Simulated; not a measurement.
# How the atoms of BN vibrate

BN (space group Fmm2, No. 42); a = 2.490 Å, b = 6.495 Å and c = 4.306 Å. Drawn are two of the zone-centre modes. The arrows give direction and relative size of each atom's displacement. Modes computed with LDA by linear response (a plane-wave cutoff of 1143 eV and 10 × 10 × 10 k-points).

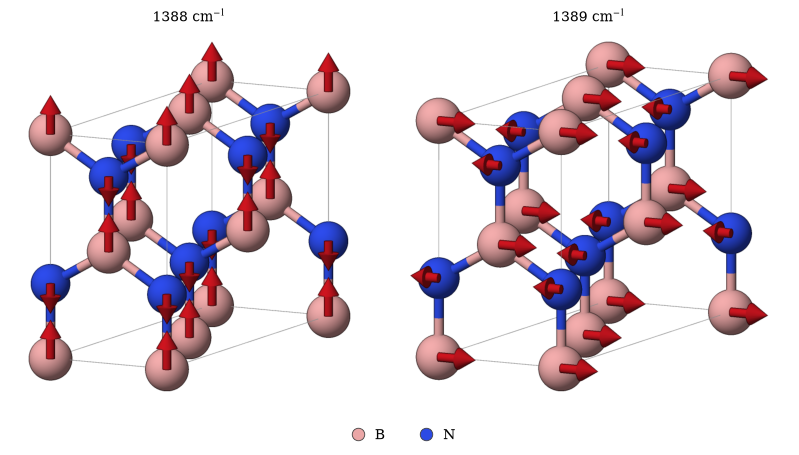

The mode at 1388 cm⁻¹: the B and N atoms move against each other, B 1.3 times as far as N, the inverse of their mass ratio. The mode at 1389 cm⁻¹: the B and N atoms move against each other, B 1.3 times as far as N, the inverse of their mass ratio. For polar vibrations these are the transverse frequencies; the longitudinal partner, which the crystal's own electric field lifts, lies higher.

BN normally takes another structure (P6₃/mmc).

The run (DFPT phonons, LDA, BN, 2 atoms, k-mesh 10×10×10, cutoff 1142.9 eV) took 49 s on 4 threads of Arm Neoverse V2, shared host.
